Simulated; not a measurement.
Run report: ZrN, single-point calculation

- system: ZrN (Fm-3m, 2 atoms in the cell)
- method: DFT, PBE, plane waves, PAW, Ueff = 20 eV on Zr d, no spin polarisation

The structure derives from an entry of the Crystallography Open Database. Some settings of this run were made unusual or wrong on purpose. Figures and captions count atoms from 1; the log counts them from 0 in places.

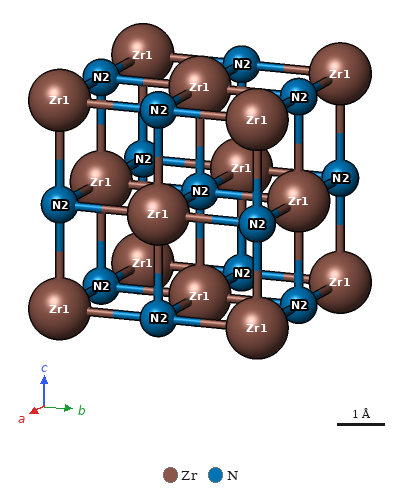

Fig. 1: The input geometry (ball-and-stick view of the cell 4 times as large as that of the calculation, set on its symmetry axes, seen slightly off an axis; atoms are numbered from 1 in the order of the input).

Input
```yaml
crystal:
  lattice:
    - [0.0, 2.2824305953, 2.2824305953]
    - [2.2824305953, 0.0, 2.2824305953]
    - [2.2824305953, 2.2824305953, 0.0]
  atoms:
    - { symbol: Zr, position: [0.0, 0.0, 0.0] }
    - { symbol: "N", position: [0.5, 0.5, 0.5] }
basis:
  ecutwfc: 420
kpoints:
  mp_grid: { grid: [16, 16, 16] }
hamiltonian:
  xc: pbe
  hubbard: { sites: [{ species: Zr, l: d, u_eff: 20.0 }] }
scf:
  occupations: { method: fermi_dirac, width: 0.15 }
  max_iter: 60
output:
  forces: true
  eigenvalues: true
  stress: true
```

Run on 1 thread of Intel Xeon @ 2.70GHz, 189 GiB of memory available, shared host.

Command:
```bash
dft run input.yaml --threads 1 --pin off --max-ram 3072MiB --backend cpu --events-out ev --progress --plain --runs-dir out
```

Output
```
Zr: projections on atomic orbitals take those of the free atom [Ar 3d10] 4s2 4p6 4d2 5s2, of charge +0.00 (hamiltonian.pseudopotentials.projection_atoms); the dataset's partial waves leave at most 4.4e-6 of an orbital's norm unspanned inside its sphere
N: projections on atomic orbitals take those of the free atom [He] 2s2 2p3, of charge +0.00 (hamiltonian.pseudopotentials.projection_atoms); the dataset's partial waves leave at most 9.3e-9 of an orbital's norm unspanned inside its sphere
Engine: dft, x86_64-unknown-linux-gnu
Pseudopotentials: kind: paw
Pseudopotential: Zr, paw, valence charge 12, recommended cutoff 420 eV (normal), Zr.paw
Pseudopotential: N, paw, valence charge 5, recommended cutoff 420 eV (normal), N.paw
Functional definition: PBE
  parameter kappa = 0.804
  parameter beta = 0.06672455060314922
  exchange = pbe_x(kappa = kappa, mu = beta*pi^2/3)
  correlation = pbe_c(beta = beta)
Crystal: 2 atoms, lattice volume = 23.781 Å³
Basis set: ecut = 420 eV, 459 PW (Γ), exchange–correlation on 48×48×48 points (8 copies of the dense FFT grid, shifted against one another)
Bands: 13, of which v1, the nominal top of the filled ones, is band 9 counted from 1 (8 counted from 0)
Symmetry: 48 space group operations
Space group: Fm-3m (ITA 225), of the structure as read, at distance tolerance 2.9e-5 Å
k-points: 145 of 4096
Non-local potential: Zr, projectors of the file, l = 0: 3, l = 1: 2, l = 2: 2, l = 3: 2
Non-local potential: N, projectors of the file, l = 0: 2, l = 1: 2, l = 2: 1
PAW form: soft (Blöchl's): semilocal exchange-correlation on the pseudo side does not see the compensation charge
PAW one-centre angular grid: Zr, 590 points (default); XC on 64 Gauss nodes
PAW one-centre angular grid: N, 110 points (default); XC on 64 Gauss nodes
Initial density: superposition of atomic densities (chi_scale 0.1, normalization cell, long waves kept (reshape's long-wave potential 0.00 eV rms))
Initial wavefunctions: pseudopotential atomic-orbital guess
Functional: x = pbe(κ = 0.804, μ = 0.2195149727645171), c = pbe(β = 0.06672455060314922)
SCF iter   1: F=—  HF=-4554.492245 eV  |F-HF|=—  |Δ(HF+E_count)|=         —  Δρ=1.51e-1  dr2=7.20e0  ethr=3.10e-3  ⟨swp⟩=5.0  Hψ=9263  notcnv=0
preconditioner: auto → none  [metal: Δε(μ)=0.003 eV  Ē_g=14.040 eV  σ=0.150 eV  W_gap=0.01  n_scr=8 (ndim 8)  ℏωp=22.8 eV  f_vac=0.000  D(μ)=0.93/eV (n_scr^D=8)  sad-step TF]
SCF iter   2: F=—  HF=-4552.606161 eV  |F-HF|=—  |Δ(HF+E_count)|=    1.89e0  Δρ=5.53e-2  dr2=8.86e-1  ethr=3.10e-3  ⟨swp⟩=2.3  Hψ=4401  notcnv=0
SCF iter   3: F=—  HF=-4552.405139 eV  |F-HF|=—  |Δ(HF+E_count)|=   2.01e-1  Δρ=2.57e-2  dr2=7.19e-2  ethr=3.10e-3  ⟨swp⟩=2.8  Hψ=3909  notcnv=0
SCF iter   4: F=—  HF=-4552.444232 eV  |F-HF|=—  |Δ(HF+E_count)|=   3.91e-2  Δρ=9.83e-3  dr2=1.35e-2  ethr=4.23e-4  ⟨swp⟩=2.3  Hψ=3562  notcnv=0
SCF iter   5: F=—  HF=-4552.449184 eV  |F-HF|=—  |Δ(HF+E_count)|=   4.95e-3  Δρ=1.35e-3  dr2=3.00e-4  ethr=7.92e-5  ⟨swp⟩=2.0  Hψ=2528  notcnv=0
SCF iter   6: F=—  HF=-4552.449972 eV  |F-HF|=—  |Δ(HF+E_count)|=   7.88e-4  Δρ=3.46e-4  dr2=2.11e-5  ethr=1.77e-6  ⟨swp⟩=2.5  Hψ=2960  notcnv=0
SCF iter   7: F=—  HF=-4552.450014 eV  |F-HF|=—  |Δ(HF+E_count)|=   4.24e-5  Δρ=2.18e-5  dr2=4.46e-8  ethr=5.88e-10  ⟨swp⟩=6.2  Hψ=11884  notcnv=0
SCF iter   8: F=-4552.450015 eV  HF=-4552.450015 eV  |F-HF|=7.74e-10  |Δ(HF+E_count)|=   3.81e-7  Δρ=2.54e-6  dr2=1.69e-9  ethr=2.63e-10  ⟨swp⟩=4.7  Hψ=7031  notcnv=0
SCF 1 converged in 8 iterations: F = -4552.450015 eV  dr2 = 1.69e-9
  greatest PAW one-centre occupation: 0.995 electrons in one spin orbital (limit 2), on the Zr atom at site 0 (counted from 0), in its partial waves of l = 0
```

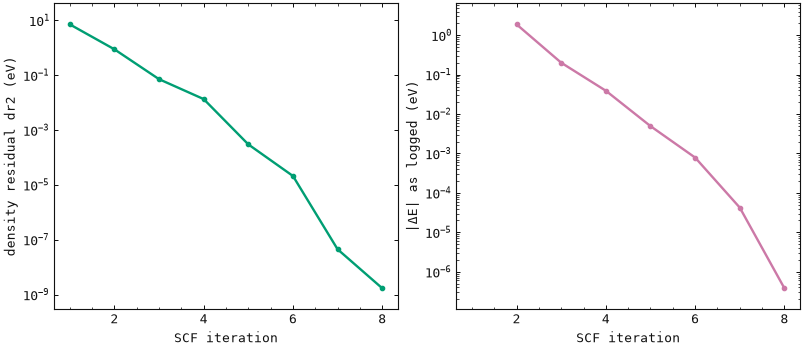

Fig. 2: Convergence of the self-consistent field: density residual dr2 and size of the energy change against the SCF iteration. The residual falls at every step.

```
SCF converged after 8 iterations
Free energy (F): -4552.450015 eV
Harris-Foulkes:  -4552.450015 eV  (|F-HF|=7.74e-10)
Internal energy: -4552.392103 eV  (E = F + TS)
E sigma→0 (E₀):  -4552.421059 eV
Entropy (-TS):   -0.057912 eV (-28.956 meV/atom)
Fermi energy:    22.001863 eV
--- Per-component energies (eV) ---
  E_band       = -8.281736
  E_kinetic    = 473.178701
  E_local      = -613.957681  (includes V_loc(G=0)·N_el)
  E_nonlocal   = 120.935251
  E_hartree    = 185.146694
  E_xc         = -226.256772
  E_vxc        = -273.183293  (∫ρ·V_xc dr)
  E_hubbard    = 16.785489  (on-site DFT+U / exact-exchange correction)
  E_vhub       = 12.113182  (the Hubbard potential's part of the band-sum identity)
  E_paw        = -3079.871851  (= ΣΔE_a)
  E_vpaw       = -97.661300  (= ΣTr[D̂ρ^β])
  E_aug_tail   = 0.000121  (compensation charges beyond the density's cutoff)
  E_ewald      = -1428.352053
  E_smearing   = -0.057912  (= −TS)
  E_closure    = 0.000000  (closes the sum)
  Σ components = -4552.450015   (vs F -4552.450015, Δ=0.00e0)
--- Forces (eV/Å), atoms counted from 1 ---
  atom   1  Zr    -0.00000000     0.00000000     0.00000000
  atom   2  N      0.00000000    -0.00000000    -0.00000000
  max |Σ_I F_I| component: 8.81e-30 eV/Å
--- Stress (GPa, compression-positive) ---
       44.571477      -0.000000       0.000000
       -0.000000      44.571477      -0.000000
        0.000000       0.000000      44.571477
  P = ⅓ Tr σ = 44.5715 GPa (445.715 kbar)
--- Band table (eV; the first three rows and the last of 145) ---
  k-point 0: bands = ["-33.0250", "-10.5127", "-10.5127", "-10.5127", "2.9734", "16.9907", "16.9907", "16.9907", "21.5492", "22.1663", "22.1663", "22.1663", "25.2202"]
  k-point 1: bands = ["-33.0197", "-10.5541", "-10.5158", "-10.5158", "3.0574", "16.6868", "16.9166", "16.9166", "21.8004", "22.2124", "22.2594", "22.2594", "25.3742"]
  k-point 2: bands = ["-33.0015", "-10.6712", "-10.5250", "-10.5250", "3.3008", "15.9791", "16.7175", "16.7175", "21.9337", "22.5289", "22.5289", "22.7999", "25.8142"]
  k-point 144: bands = ["-32.8325", "-11.0573", "-11.0573", "-10.7998", "5.9774", "14.9298", "15.2222", "15.2222", "22.9039", "22.9039", "26.5915", "26.8374", "27.1309"]
Occupation matrices written to [file]
```

What the run reported

| quantity | value |
| --- | --- |
| outcome | converged |
| space group (tolerance 0.01 Å) | Fm-3m (225) |
| electrons treated | 17 |
| free energy | −4552.4500 eV |
| Fermi energy | 22.002 eV |
| gap on the k-point mesh | none (metallic) |
| pressure | 44.57 GPa |
| largest force (length of the vector) | under 0.001 eV/Å |
| wall time | 5.4 s |
| peak memory | 0.37 GiB |

Diagnosis

This input holds a deliberate fault: an enormous or negative U (`hamiltonian.hubbard`). Such a U drives the occupations to unphysical values. The run converged all the same; its numbers are those of the faulty input and shouldn't be used. Results for this metal are sensitive to the k-point mesh.
